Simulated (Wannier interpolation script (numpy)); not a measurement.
# How HgPt turns charge current into spin current

HgPt (space group P4/mmm, No. 123), a = 2.971 Å and c = 3.825 Å. PBE with spin–orbit coupling in the unnamed code, Wannier interpolation from 5 × 5 × 4 to 70 × 70 × 56 k-points, with Fermi occupations at 300 K. In σ^z_xy the upper letter is the direction of the spin, the lower ones those of current and field. The unit, (ħ/e) S/cm, gives half the numbers of ħ/2e. Here x lies along a and z along c.

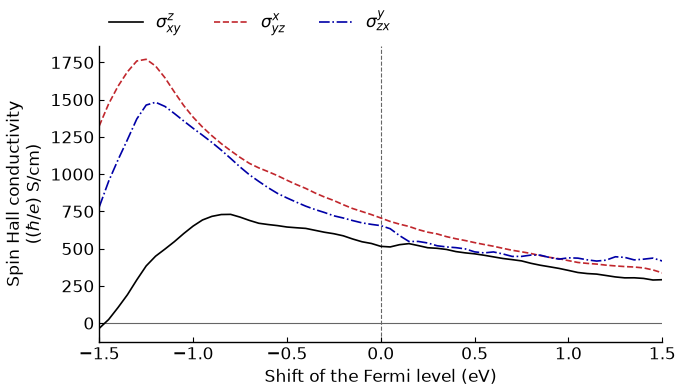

The component σ^z_xy of the neutral crystal, at zero shift, is 515 (ħ/e) S/cm. Moving the Fermi level by 0.1 eV either way leaves it at 511 to 546 (ħ/e) S/cm. σ^z_xy changes sign at about −1.45 eV. σ^z_xy lies farthest from zero at −0.80 eV, with 730 (ħ/e) S/cm. Quantum ESPRESSO, with its own potentials, gives 494 (ħ/e) S/cm for the same cell (σ^z_xy). The other components shown are σ^x_yz = 706 and σ^y_zx = 654 (ħ/e) S/cm at the Fermi level, so the response depends on how spin and current lie to the crystal axes. The shift moves the filling alone; the bands stay those of the pure crystal. What impurities add to the effect isn't part of this sum.

Values given without a source come from calculations.

Measured cost: 94 s on 2 threads of Arm Neoverse V1, shared host (Wannier interpolation script, sums over meshes up to 70×70×56, PBE, spin-orbit, HgPt, 2 atoms, k-mesh 5×5×4, cutoff 420 eV). The earlier runs whose files it reads are not counted.
